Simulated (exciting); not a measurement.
Consider GaN, space group F-43m.

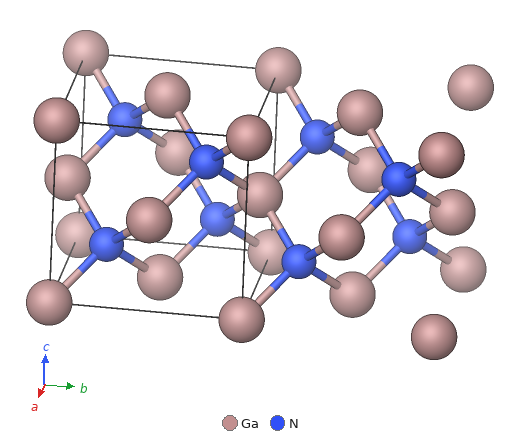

The structure (gallium pink, nitrogen blue). Bonds to atoms that aren't drawn are left out. 1×2×1 conventional cells are drawn. Some periodic images of atoms are drawn too.

```xyz
2
Lattice="0.0000 2.2535 2.2535 2.2535 0.0000 2.2535 2.2535 2.2535 0.0000" Properties=species:S:1:pos:R:3 pbc="T T T"
Ga    0.0000    0.0000    0.0000
N     1.1268    1.1268    1.1268
```

Absorber: atom 1, with 4 N at 1.95 Å (tetrahedral, site symmetry -43m). Method: exciting, all-electron LAPW+lo, LDA, exchange and screened direct term (singlet BSE), 6×6×6 shifted k points, 11 conduction bands, |G+q| up to 3 bohr⁻¹, full RPA screening with nempty = 30, Lorentzian half width 0.91 eV.

What does the Ga K spectrum look like, and is there a bound core exciton?

Bound core exciton? No bright one: the first bright state (over 5 % of the brightest) lies at 1.27 eV from the Kohn–Sham onset and at 0.73 eV from the lowest bare transition of its own mesh; weaker or dark states reach down to 0.13 eV. Maxima (height): 2.2 eV (0.48), 7.0 eV (1.00) and 11.7 eV (0.38).

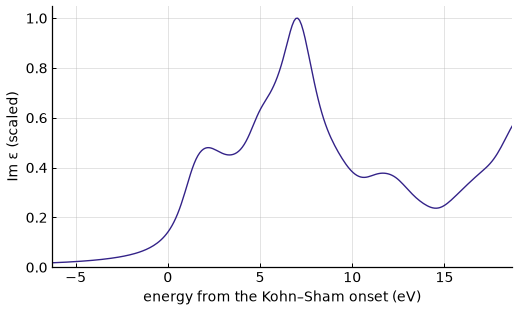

Energy from the Kohn–Sham onset, core level to the lowest empty state found on the meshes used; Im ε in relative units.

A mesh of 216 points doesn't converge binding energies. The kernel cutoff is low for a compact core orbital, so the effect of exchange is a lower bound. The zero comes from the unshifted 6×6×6 ground-state mesh; it is exact only where the band minimum lies on that mesh. The Kohn–Sham onset, 10203 eV, is no photon energy (tabulated edge of the element: 10367 eV): the scale needs a rigid shift. No quasiparticle correction widens the gap or stretches the bands. Vibrations and energy-dependent lifetimes are left out. The structure is a Materials Project entry, computed there, and may be a hypothetical form.

Wall times in the study that this comes from, which may hold more runs than are used here (exciting, LDA, LAPW, GaN, 2 atoms, k-mesh 6×6×6), all on 2 MPI ranks of Arm Neoverse V1, shared host:

| run | empty bands | runs | wall time |
| --- | --- | --- | --- |
| SCF | – | 2 | 16 to 18 s each |
| core-level BSE | 11 | 1 | 26 min |

Each time is that of one step. Some steps read the files of earlier runs, which need not all be listed here.

[Banner, clock and machine lines of the logs are left out without a mark of their own.]

[Logs are printed without paths, hosts, clocks, repeated set-up lines and the standing remarks that a program may print on its own settings, such as how far it seeks lower states.]

[Hosts, paths, dates, database ids (printed as entryN), source tags and the programs' standing remarks are cut or masked in the printed files.]
